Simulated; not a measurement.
**GaP (R-3m): scan of the axial ratio at fixed volume**

Which axial ratio does GaP (R-3m) prefer at fixed volume? Wanted for GaP (R-3m): a scan of the axial ratio at fixed volume.

All numbers are computed with the Python package of the program. Level of theory: DFT PBEsol, plane waves, PAW.

### Step 1. Starting point

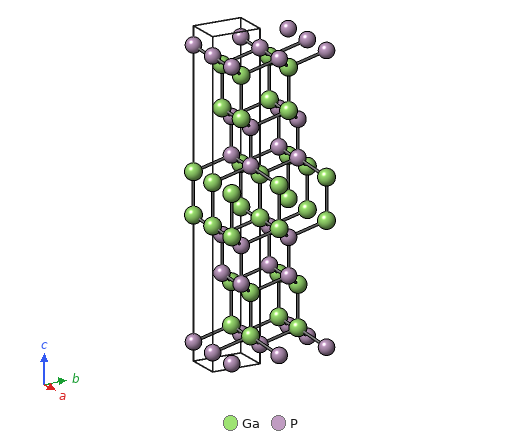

The starting structure, viewed slightly off an axis; gallium green, phosphorus pink. 2×2×1 cells are drawn. The cell is the conventional one. Atoms on cell faces are repeated.

The script holds or builds the structure itself.

### Step 2. Script

Contents of gap.py:

```python
"""c/a scan of GaP at constant volume."""

import dft as az
import matplotlib.pyplot as plt
import numpy as np

vectors0 = np.array([
    [1.943015, 1.1218, 6.43081],
    [-1.943015, 1.1218, 6.43081],
    [0.0, -2.243601, 6.43081],
])
sites = [
    ("Ga", [0.435372, 0.435372, 0.435372]),
    ("Ga", [0.564628, 0.564628, 0.564628]),
    ("P", [0.057389, 0.057389, 0.057389]),
    ("P", [0.942611, 0.942611, 0.942611]),
]


def build(cell):
    crystal = az.Crystal(lattice=az.Lattice.of(cell))
    for symbol, position in sites:
        crystal = crystal.atom(symbol, position)
    return crystal

# stretch z by the ratio to the power 2/3 and shrink x and y to keep the volume
values = np.linspace(0.94, 1.06, 7)
energies = []
for ratio in values:
    cell = vectors0 * np.array([ratio ** (-1 / 3), ratio ** (-1 / 3), ratio ** (2 / 3)])
    calculation = (
        build(cell).calculation()
        .pseudopotentials("paw")
        .functional(az.Functional.PBESOL)
        .basis(510)
        .occupations("fermi_dirac", width=0.05)
        .kpoints(6, 6, 6)
    )
    energies.append(calculation.run(threads=1, backend="cpu").report["free_energy_ev"] / len(sites))
    print(f"ratio {ratio:.3f}  F = {energies[-1]:.5f} eV/atom")
energies = np.array(energies)

for value, e in zip(values, energies):
    print(f"ratio {value:7.3f}   E - Emin = {1000 * (e - energies.min()):9.3f} meV/atom")
plt.figure(figsize=(4.5, 3))
plt.plot(values, 1000 * (energies - energies.min()), "o-")
plt.xlabel("ratio")
plt.ylabel("meV/atom")
plt.tight_layout()
plt.savefig("ca.png", dpi=100)
best = int(np.argmin(energies))
if 0 < best < len(values) - 1:
    a, b, _ = np.polyfit(values[best - 1 : best + 2], energies[best - 1 : best + 2], 2)
    print(f"minimum at {-b / (2 * a):.4f} times the starting ratio")
else:
    print("the minimum lies at or beyond the end of the scan")
```

### Step 3. The input behind the calls

The engine receives this input (first run):

```yaml
crystal:
  lattice:
    - [1.9835060774266098, 1.145177529590441, 6.170934179462983]
    - [-1.9835060774266098, 1.145177529590441, 6.170934179462983]
    - [0.0, -2.2903560800201848, 6.170934179462983]
  atoms:
    - { symbol: Ga, position: [0.435372, 0.435372, 0.435372] }
    - { symbol: Ga, position: [0.564628, 0.564628, 0.564628] }
    - { symbol: P, position: [0.057389, 0.057389, 0.057389] }
    - { symbol: P, position: [0.942611, 0.942611, 0.942611] }
basis:
  ecutwfc: 510.0
kpoints:
  mp_grid:
    grid: [6, 6, 6]
hamiltonian:
  xc: pbesol
  pseudopotentials:
    kind: paw
scf:
  occupations:
    method: fermi_dirac
    width: 0.05
```

### Step 4. Launch

Command:

```
$ python gap.py
```

Standard output:

```text
ratio 0.940  F = -2241.85527 eV/atom
ratio 0.960  F = -2241.87422 eV/atom
ratio 0.980  F = -2241.88517 eV/atom
ratio 1.000  F = -2241.88898 eV/atom
ratio 1.020  F = -2241.88638 eV/atom
ratio 1.040  F = -2241.87806 eV/atom
ratio 1.060  F = -2241.86463 eV/atom
ratio   0.940   E - Emin =    33.704 meV/atom
ratio   0.960   E - Emin =    14.757 meV/atom
ratio   0.980   E - Emin =     3.801 meV/atom
ratio   1.000   E - Emin =     0.000 meV/atom
ratio   1.020   E - Emin =     2.600 meV/atom
ratio   1.040   E - Emin =    10.919 meV/atom
ratio   1.060   E - Emin =    24.348 meV/atom
minimum at 1.0019 times the starting ratio
```

Wall time 7.8 s (1 thread of AMD EPYC 9R45 (Zen 5), shared host); peak memory 0.5 GiB.

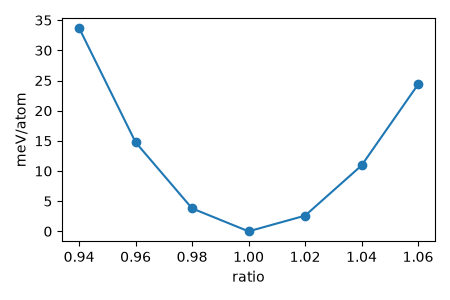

ca.png, as the script drew it.

### Step 5. Inputs of later runs

The engine's inputs for some of the other runs:

Run 2, against run 1:

```diff
@@ -3,3 +3,3 @@
-    - [1.9835060774266098, 1.145177529590441, 6.170934179462983]
-    - [-1.9835060774266098, 1.145177529590441, 6.170934179462983]
-    - [0.0, -2.2903560800201848, 6.170934179462983]
+    - [1.969634951738175, 1.1371690331057067, 6.258157666424541]
+    - [-1.969634951738175, 1.1371690331057067, 6.258157666424541]
+    - [0.0, -2.274339079911746, 6.258157666424541]
```

Run 3, against run 1:

```diff
@@ -3,3 +3,3 @@
-    - [1.9835060774266098, 1.145177529590441, 6.170934179462983]
-    - [-1.9835060774266098, 1.145177529590441, 6.170934179462983]
-    - [0.0, -2.2903560800201848, 6.170934179462983]
+    - [1.956143877983295, 1.1293799596614849, 6.344777482281032]
+    - [-1.956143877983295, 1.1293799596614849, 6.344777482281032]
+    - [0.0, -2.2587609260799315, 6.344777482281032]
```

Run 5, against run 1:

```diff
@@ -3,3 +3,3 @@
-    - [1.9835060774266098, 1.145177529590441, 6.170934179462983]
-    - [-1.9835060774266098, 1.145177529590441, 6.170934179462983]
-    - [0.0, -2.2903560800201848, 6.170934179462983]
+    - [1.9302316364877998, 1.1144195231699259, 6.516270830872099]
+    - [-1.9302316364877998, 1.1144195231699259, 6.516270830872099]
+    - [0.0, -2.228840039760714, 6.516270830872099]
```

Lines on the test bed's own set-up are left out of the output.

### Step 6. The runs side by side

The 7 runs, in the order started:

```
run  z stretch over x stretch, against run 1  energy from run 4 (meV/atom)  SCF cycles  CPU time (s)
  1                                   1.0000                         33.70           7          0.97
  2                                   1.0213                         14.76           7          0.94
  3                                   1.0426                          3.80           7          0.95
  4                                   1.0638                          0.00           7          0.96
  5                                   1.0851                          2.60           7          0.96
  6                                   1.1064                         10.92           7             1
  7                                   1.1277                         24.35           7          0.93
```

Energies are free energies F = E - TS of the smeared occupations. 

### Step 7. What came out

| quantity | value |
| --- | --- |
| best axial ratio, against the start | 1.0019 |
| runs compared | 7 |
| range of energy | 33.70 meV/atom |
| lowest point, z stretch over x stretch, against run 1 | 1.0638 |

The lowest point, at 1.0638, lies inside the range. The ends stand 33.7 and 24.3 meV/atom above it. Notes:
- This cell is a computed structure, which may not be the phase found in nature.
- The ratio is c/a at fixed volume, with fractional positions held, so the curve is too stiff where atoms have free coordinates. Where the curve spans only a few meV an atom, the mesh's noise shapes it; in a cubic cell symmetry fixes an extremum at 1.
